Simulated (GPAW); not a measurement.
Two runs for the Y L₃ edge of atom 1 in YB2 (P6/mmm). Run A: GPAW, LDA, excited-electron core hole (neutral cell), 24-atom cell with 6.6 Å between holes, 4×4×3 k points, dipole transitions, Gaussian full width 1.5 eV up to 4 eV, rising linearly to 3.5 eV at 25 eV. Run B differs in one choice.

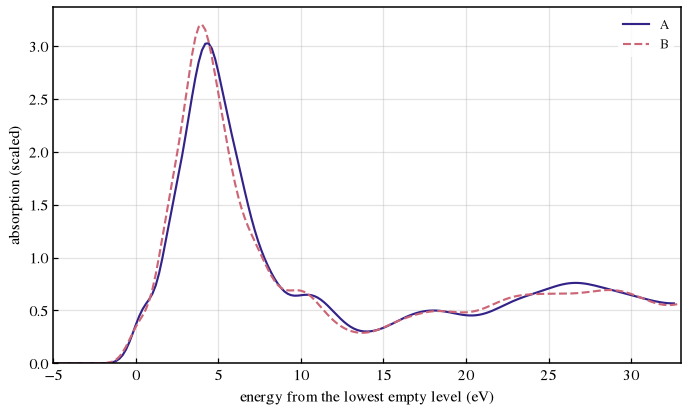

Energy from the lowest empty level; intensity scaled to a mean of 1 over the first 20 eV.

Question: What was changed?
a) the plane-wave cutoff
b) the size of the supercell
c) the volume of the cell
d) the broadening

(b): run B changes the supercell atoms from 24 to 6, and the k mesh follows the cell. The scaled spectrum changes by 11 % r.m.s. The highest intensity below 24 eV goes from 4.4 eV (3.03) to 4.0 eV (3.20). Other settings could leave a like mark; this is the one that was changed.

What the underlying runs cost (GPAW, LDA, YB2, cutoff 430 eV), all on 4 MPI ranks of Arm Neoverse V2, shared host:

| run | atoms | k-mesh | spectrum's k-mesh | empty bands | core hole | wall time |
| --- | --- | --- | --- | --- | --- | --- |
| SCF | 3 | 9×9×7 | – | – | – | 4.4 s |
| core-level spectrum | 24 | 4×4×3 | 4×4×3 | 216 | XCH | 4.8 min |
| core-level spectrum (altered settings) | 6 | 8×8×3 | 8×8×3 | 57 | XCH | 14 s |

[Hosts, paths, dates, database ids (printed as entryN), source tags and the programs' standing remarks are cut or masked in the printed files.]

[Lists of maxima count a maximum above −3 eV only where it reaches 4 % of the highest in the window and stands out from its surroundings by 2 % of it (1.5 % where it reaches 55 %); shoulders and weaker maxima are passed over, and of the rest the first, up to two pre-edge ones and the few strongest are named.]
